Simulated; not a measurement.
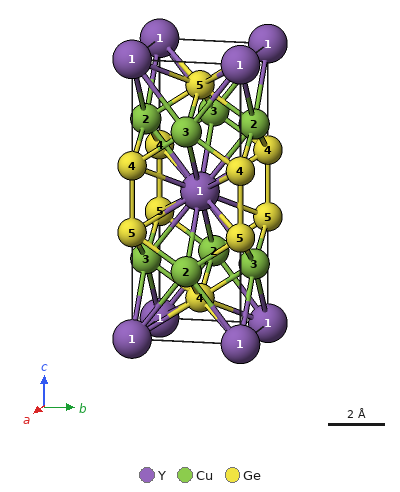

**Figure 1.** The input geometry (ball-and-stick view of the cell 2 times as large as that of the calculation, set on its symmetry axes, seen slightly off an axis; atoms are numbered from 1 in the order of the input).

# YCu2Ge2: single-point calculation

YCu2Ge2 (5 atoms in the cell), computed with DFT PBEsol, scalar-relativistic, plane waves, PAW, no spin polarisation.

The structure derives from a Materials Project entry. Figures and captions count atoms from 1; the log counts them from 0 in places.

**The input**
```yaml
crystal:
  lattice:
    - [0.0, -4.0307188416, 0.0]
    - [4.0307188416, 0.0, 0.0]
    - [-2.0153594208, 2.0153594208, 5.1372159427]
  atoms:
    - { symbol: "Y", position: [0.0, 0.0, 0.0] }
    - { symbol: Cu, position: [0.75, 0.25, 0.5] }
    - { symbol: Cu, position: [0.25, 0.75, 0.5] }
    - { symbol: Ge, position: [0.61934476, 0.61934476, 0.23868952] }
    - { symbol: Ge, position: [0.38065524, 0.38065524, 0.76131048] }
basis:
  ecutwfc: 420
  fft_grid_basis: typed
kpoints:
  mp_grid: { grid: [10, 10, 10] }
hamiltonian:
  xc: pbesol
  pseudopotentials: { kind: paw }
scf:
  occupations: { method: gaussian, width: 0.05 }
output:
  forces: true
  stress: true
  eigenvalues: true
  bader: true
  write_density: true
  volumetric_format: npy
```

Machine: 2 threads of Arm Neoverse N1, 98 GiB of memory available, shared host.

Launched with:
```bash
dft run input.yaml --threads 2 --pin off --max-ram 4096MiB --backend cpu --events-out ev --progress --plain --runs-dir out
```

**The program's output**
```
Engine: dft, aarch64-unknown-linux-gnu
Pseudopotentials: kind: paw
Pseudopotential: Y, paw, valence charge 11, recommended cutoff 420 eV (normal), Y.paw
Pseudopotential: Cu, paw, valence charge 19, recommended cutoff 420 eV (normal), Cu.paw
Pseudopotential: Ge, paw, valence charge 14, recommended cutoff 420 eV (normal), Ge.paw
Functional definition: PBEsol
  exchange = pbesol_x
  correlation = pbesol_c
Crystal: 5 atoms, lattice volume = 83.463 Å³
Basis set: ecut = 420 eV, 1637 PW (Γ), exchange–correlation on 54×54×80 points (8 copies of the dense FFT grid, shifted against one another)
Bands: 47, of which v1, the nominal top of the filled ones, is band 39 counted from 1 (38 counted from 0)
Symmetry: 16 space group operations
Space group: I4/mmm (ITA 139), of the structure as read, at distance tolerance 4.4e-5 Å
k-points: 102 of 1000
Non-local potential: Y, projectors of the file, l = 0: 3, l = 1: 2, l = 2: 2, l = 3: 1
Non-local potential: Cu, projectors of the file, l = 0: 3, l = 1: 2, l = 2: 3, l = 3: 1
Non-local potential: Ge, projectors of the file, l = 0: 2, l = 1: 2, l = 2: 3, l = 3: 1
PAW form: soft (Blöchl's): semilocal exchange-correlation on the pseudo side does not see the compensation charge
PAW frozen core: Y, regenerated for the run's functional, and the local potential with it (the file was generated under x = pbe(κ = 0.804, μ = 0.2195149727645171), c = pbe(β = 0.06672455060314922))
PAW frozen core: Cu, regenerated for the run's functional, and the local potential with it (the file was generated under x = pbe(κ = 0.804, μ = 0.2195149727645171), c = pbe(β = 0.06672455060314922))
PAW frozen core: Ge, regenerated for the run's functional, and the local potential with it (the file was generated under x = pbe(κ = 0.804, μ = 0.2195149727645171), c = pbe(β = 0.06672455060314922))
PAW one-centre angular grid: Y, 590 points (default); XC on 64 Gauss nodes
PAW one-centre angular grid: Cu, 590 points (default); XC on 64 Gauss nodes
PAW one-centre angular grid: Ge, 590 points (default); XC on 64 Gauss nodes
Initial density: superposition of atomic densities (neutral atoms: chi_scale 0, normalization atom), corrected by the library's trained network
Initial wavefunctions: pseudopotential atomic-orbital guess
Functional: x = pbesol(κ = 0.804, μ = 0.12345679012345678), c = pbesol(β = 0.046)
SCF iter   1: F=—  HF=-25482.446301 eV  |F-HF|=—  |Δ(HF+E_count)|=         —  Δρ=1.07e-2  dr2=5.30e-2  ethr=1.77e-3  ⟨swp⟩=6.0  Hψ=15940  notcnv=0  defer=16
preconditioner: auto → Kerker (q_TF=auto, 2.692 Å⁻¹)  [metal: Δε(μ)=0.030 eV  Ē_g=16.361 eV  σ=0.050 eV  W_gap=0.32  n_scr=32 (ndim 8)  ℏωp=31.2 eV  f_vac=0.000  D(μ)=1.04/eV (n_scr^D=2)]
SCF iter   2: F=—  HF=-25482.436527 eV  |F-HF|=—  |Δ(HF+E_count)|=   9.77e-3  Δρ=1.25e-3  dr2=1.21e-3  ethr=6.89e-5  ⟨swp⟩=2.0  Hψ=7749  notcnv=0  defer=194
SCF iter   3: F=—  HF=-25482.435973 eV  |F-HF|=—  |Δ(HF+E_count)|=   5.54e-4  Δρ=1.29e-3  dr2=1.03e-3  ethr=1.57e-6  ⟨swp⟩=2.1  Hψ=7761  notcnv=0  defer=194
SCF iter   4: F=—  HF=-25482.435766 eV  |F-HF|=—  |Δ(HF+E_count)|=   2.07e-4  Δρ=4.79e-4  dr2=1.65e-4  ethr=1.34e-6  ⟨swp⟩=2.4  Hψ=5529  notcnv=0  defer=194
SCF iter   5: F=—  HF=-25482.435746 eV  |F-HF|=—  |Δ(HF+E_count)|=   2.02e-5  Δρ=1.31e-4  dr2=1.51e-5  ethr=2.15e-7  ⟨swp⟩=2.0  Hψ=6072  notcnv=0  defer=194
SCF iter   6: F=—  HF=-25482.435754 eV  |F-HF|=—  |Δ(HF+E_count)|=   8.52e-6  Δρ=3.74e-5  dr2=8.85e-7  ethr=1.96e-8  ⟨swp⟩=2.0  Hψ=7595  notcnv=0  defer=194
SCF iter   7: F=—  HF=-25482.435754 eV  |F-HF|=—  |Δ(HF+E_count)|=   8.17e-7  Δρ=1.35e-5  dr2=1.59e-7  ethr=1.30e-10  ⟨swp⟩=7.7  Hψ=19407  notcnv=0
SCF iter   8: F=-25482.435754 eV  HF=-25482.435754 eV  |F-HF|=1.64e-8  |Δ(HF+E_count)|=   1.27e-8  Δρ=3.19e-6  dr2=9.20e-9  ethr=1.30e-10  ⟨swp⟩=4.0  Hψ=15143  notcnv=0
SCF 1 converged in 8 iterations: F = -25482.435754 eV  dr2 = 9.20e-9
  greatest PAW one-centre occupation: 1.000 electrons in one spin orbital (limit 2), on the Cu atom at site 2 (counted from 0), in its partial waves of l = 0
```

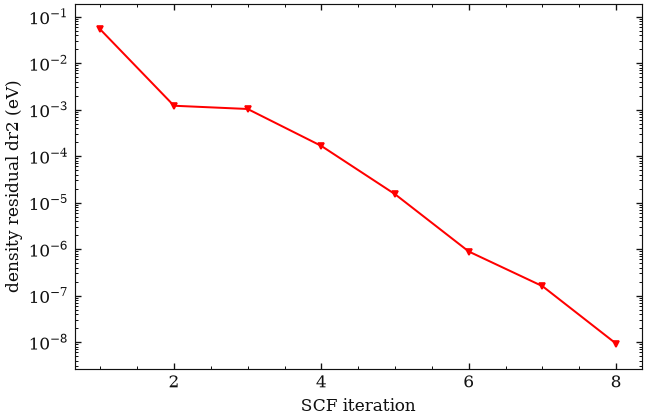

**Figure 2.** Convergence of the self-consistent field: density residual dr2 against the SCF iteration. The residual falls at every step.

```
SCF converged after 8 iterations
Free energy (F): -25482.435754 eV
Harris-Foulkes:  -25482.435754 eV  (|F-HF|=1.64e-8)
Internal energy: -25482.434465 eV  (E = F + TS)
E sigma→0 (E₀):  -25482.435109 eV
Entropy (-TS):   -0.001288 eV (-0.258 meV/atom)
Fermi energy:    13.705559 eV
--- Per-component energies (eV) ---
  E_band       = -1087.619841
  E_kinetic    = 1131.313981
  E_local      = -15283.698026  (includes V_loc(G=0)·N_el)
  E_nonlocal   = 1675.581182
  E_hartree    = 6767.077223
  E_xc         = -502.891737
  E_vxc        = -562.731995  (∫ρ·V_xc dr)
  E_paw        = -9985.483811  (= ΣΔE_a)
  E_vpaw       = -1582.252053  (= ΣTr[D̂ρ^β])
  E_aug_tail   = 0.001042  (compensation charges beyond the density's cutoff)
  E_ewald      = -9286.731368
  E_core_change = 2.397050  (= ΣΔE_core)
  E_smearing   = -0.001288  (= −TS)
  E_closure    = -0.000000  (closes the sum)
  Σ components = -25482.435754   (vs F -25482.435754, Δ=0.00e0)
--- Forces (eV/Å), atoms counted from 1 ---
  atom   1  Y      0.00000000    -0.00000000     0.00000000
  atom   2  Cu     0.00000000    -0.00000000    -0.00000000
  atom   3  Cu     0.00000000    -0.00000000     0.00000000
  atom   4  Ge     0.00000000     0.00000000     0.09577067
  atom   5  Ge     0.00000000     0.00000000    -0.09577067
  max |Σ_I F_I| component: 3.47e-18 eV/Å
--- Stress (GPa, compression-positive) ---
       -2.538421       0.000000       0.000000
        0.000000      -2.538421       0.000000
        0.000000       0.000000      -2.580704
  P = ⅓ Tr σ = -2.5525 GPa (-25.525 kbar)
--- Band table (eV; the first three rows and the last of 102) ---
  k-point 0: bands = ["-99.2369", "-99.2352", "-56.7768", "-56.7743", "-56.7571", "-56.7571", "-56.7430", "-56.7430", "-28.9792", "-10.8689", "-10.7875", "-10.7875", "-10.7045", "-10.6950", "-10.6946", "-10.6934", "-10.6934", "-10.6783", "-10.6421", "-9.0391", "-8.9696", "-8.9696", "1.9227", "5.8592", "7.4836", "9.3924", "9.3924", "9.5884", "9.8980", "10.3160", "10.3160", "10.4483", "10.6329", "10.7234", "11.1147", "11.9497", "11.9497", "13.0273", "14.4858", "14.4858", "16.2322", "16.3740", "16.9601", "17.1426", "17.4930", "18.3947", "18.3947"]
  k-point 1: bands = ["-99.2370", "-99.2352", "-56.7768", "-56.7743", "-56.7571", "-56.7571", "-56.7430", "-56.7430", "-28.9791", "-10.8691", "-10.7880", "-10.7880", "-10.7049", "-10.6948", "-10.6942", "-10.6929", "-10.6929", "-10.6786", "-10.6416", "-9.0404", "-8.9696", "-8.9696", "1.9783", "5.5690", "7.7402", "9.3922", "9.3922", "9.5893", "9.8646", "10.3071", "10.3071", "10.4204", "10.7234", "10.7493", "11.1147", "11.9433", "11.9433", "13.0539", "14.5652", "14.5652", "16.2286", "16.4691", "16.4752", "17.3445", "17.9176", "18.3297", "18.3297"]
  k-point 2: bands = ["-99.2370", "-99.2351", "-56.7768", "-56.7743", "-56.7570", "-56.7570", "-56.7430", "-56.7430", "-28.9791", "-10.8697", "-10.7891", "-10.7891", "-10.7058", "-10.6939", "-10.6933", "-10.6916", "-10.6916", "-10.6794", "-10.6404", "-9.0438", "-8.9698", "-8.9698", "2.1429", "4.9961", "8.1696", "9.3924", "9.3924", "9.5916", "9.8064", "10.2819", "10.2819", "10.3512", "10.7235", "11.1059", "11.1147", "11.9339", "11.9339", "13.1177", "14.7710", "14.7710", "16.0273", "16.2192", "16.7780", "17.3063", "18.2043", "18.2043", "18.7395"]
  k-point 101: bands = ["-99.2361", "-99.2360", "-56.7755", "-56.7755", "-56.7584", "-56.7584", "-56.7419", "-56.7419", "-28.9685", "-10.8672", "-10.7977", "-10.7956", "-10.6962", "-10.6949", "-10.6940", "-10.6924", "-10.6915", "-10.6848", "-10.6312", "-9.0678", "-9.0668", "-9.0070", "3.5821", "5.8208", "8.0409", "8.0615", "9.7767", "9.8925", "9.9541", "9.9692", "10.0668", "10.0959", "10.4260", "10.5436", "10.5480", "11.1708", "11.2740", "11.5786", "11.5932", "14.4501", "17.3490", "17.5562", "17.6723", "17.8256", "18.0339", "18.6520", "19.6941"]
--- Bader charges: 5 sites ---
  site symbol  charge [e]  shift [e]
     0      Y      1.5851     0.0000
     1     Cu     -0.2080     0.0038
     2     Cu     -0.2080     0.0038
     3     Ge     -0.5844     0.0038
     4     Ge     -0.5846     0.0038
  estimated error of the sums over rays = 1.1e-3 e
```

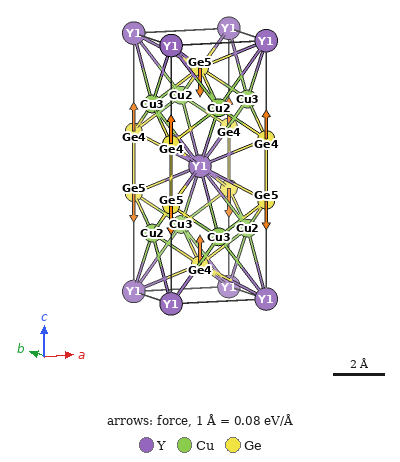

**Figure 3.** Forces on the atoms as orange arrows (ball-and-stick view of the cell 2 times as large as that of the calculation, set on its symmetry axes, seen slightly off an axis; atoms are numbered from 1 in the order of the input). The largest act on Ge4, Ge5 (0.10 eV/Å). The geometry is not a stationary point of this energy.

**Summary**

| quantity | value |
| --- | --- |
| outcome | converged |
| space group (tolerance 0.01 Å) | I4/mmm (139) |
| electrons treated | 77 |
| free energy | −25482.4358 eV |
| Fermi energy | 13.706 eV |
| gap on the k-point mesh | none (metallic) |
| pressure | −2.55 GPa |
| largest force (length of the vector) | 0.096 eV/Å |
| wall time | 61 s (CPU time 2 min) |
| peak memory | 0.57 GiB |
